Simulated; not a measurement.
# Unfolded bands of BaAl₂Si₂ with displaced atoms

BaAl₂Si₂ (space group I4/mmm) with its atoms displaced at random by 0.06 Å (root mean square). The left panel holds the bands of the unchanged small cell, the right one the changed cell's states, each weighed by how much of the small cell's wave vector k it holds. For this picture levels are drawn 160 meV wide (full width at half height); bright means much weight. Lines join levels by number, so crossings can look like narrow gaps. Calculated with the LDA functional (a plane-wave cutoff of 420 eV and 6 × 4 × 4 k-points). Zero is the Fermi level.

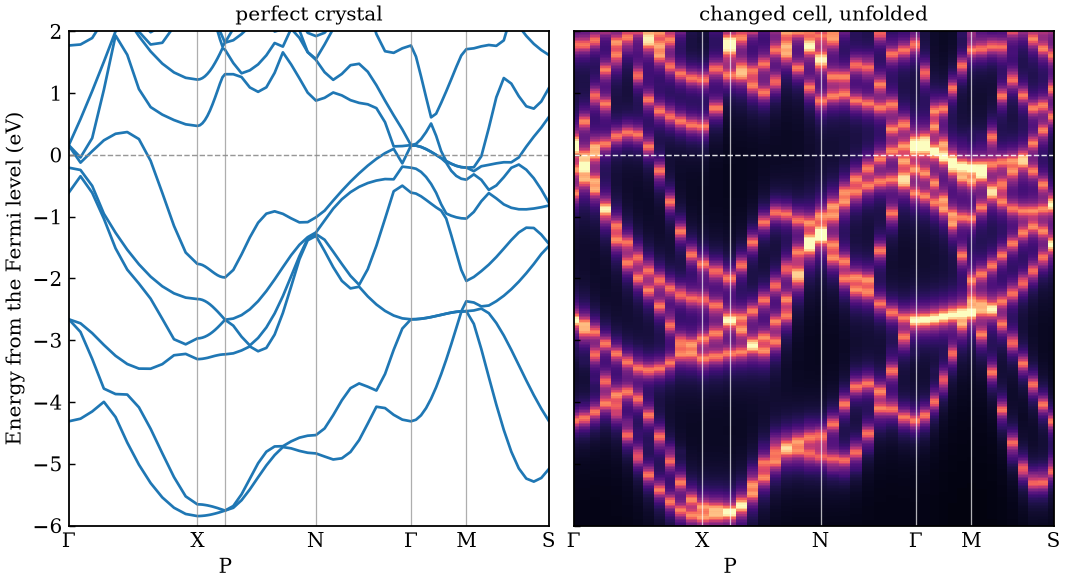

Below the Fermi level, down to −5.0 eV, 77 % of the weight still sits in levels that hold at least 0.8 of a state (levels at one energy counted together); 12 % is spread over levels that hold less than half. The filled bands survive the displacements largely unbroken. A real crystal averages over many such arrangements, which smooths the split levels into broad bands. Whether BaAl₂Si₂ takes this structure at room conditions isn't tested here. Spin–orbit coupling is left out.

Measured cost of the runs behind these results (LDA, BaAl2Si2, cutoff 420 eV), all on 8 threads of Arm Neoverse V2, shared host:

| run | atoms | k-mesh | dense mesh | wall time |
| --- | --- | --- | --- | --- |
| SCF, states at listed k-points and DOS | 20 | 6×4×4 | – | 59 s |
| SCF, bands and DOS | 5 | 14×14×14 | 18×18×18 | 13 s |
